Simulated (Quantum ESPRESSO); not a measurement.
# How the atoms of K₂Se vibrate

K₂Se, cubic, space group Fm3̄m (No. 225); a = 7.407 Å. Drawn are two of the zone-centre modes. The arrows give direction and relative size of each atom's displacement. Modes computed with LDA in Quantum ESPRESSO (a plane-wave cutoff of 544 eV and 6 × 6 × 6 k-points).

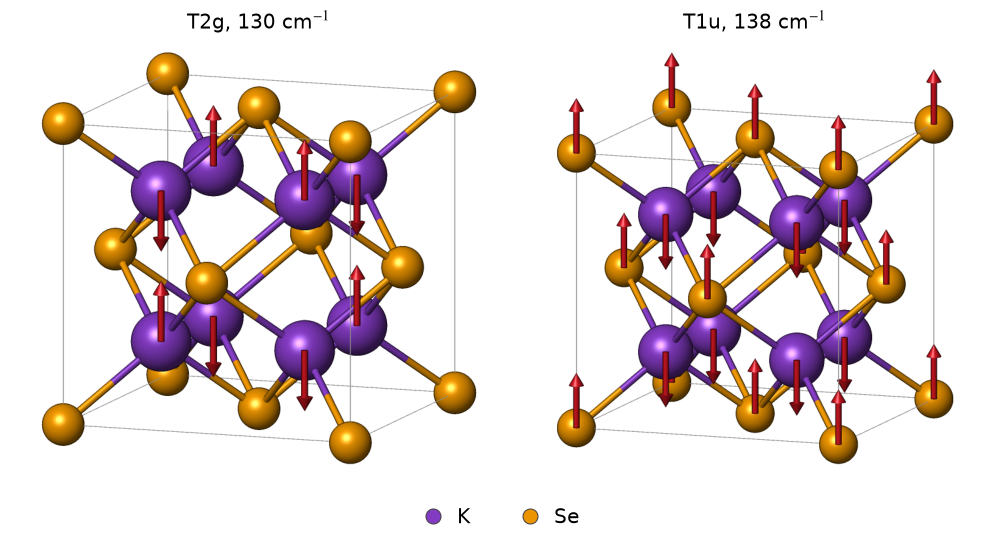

- The T2g mode at 130 cm⁻¹ is threefold, so the motion can also point elsewhere; in it the Se atom stays at rest and the K atoms move. It absorbs no infrared light.
- The T1u mode at 138 cm⁻¹ is threefold, so the motion can also point elsewhere; in it K has 50 % of the kinetic energy.
- The electric field that a polar vibration sets up near the zone centre splits off a longitudinal mode at a higher frequency, which isn't drawn here.

Wall times in the study that this comes from, which may hold more runs than are used here (LDA, K2Se, 3 atoms, k-mesh 6×6×6, cutoff 40 Ry), on shared hosts:

| program | run | hardware | wall time |
| --- | --- | --- | --- |
| Quantum ESPRESSO's pw.x | SCF | 4 MPI ranks of Arm Neoverse V2 | 11 s |
| Quantum ESPRESSO's ph.x | phonons by linear response | 4 MPI ranks of Arm Neoverse V2 | 2.3 min |
| Quantum ESPRESSO's dynmat.x | zone-centre modes, IR and Raman | 1 thread of Arm Neoverse V2 | 0.46 s |

Each time is that of one step. Some steps read the files of earlier runs, which need not all be listed here.

[This study's Quantum ESPRESSO runs used version 7.5.]
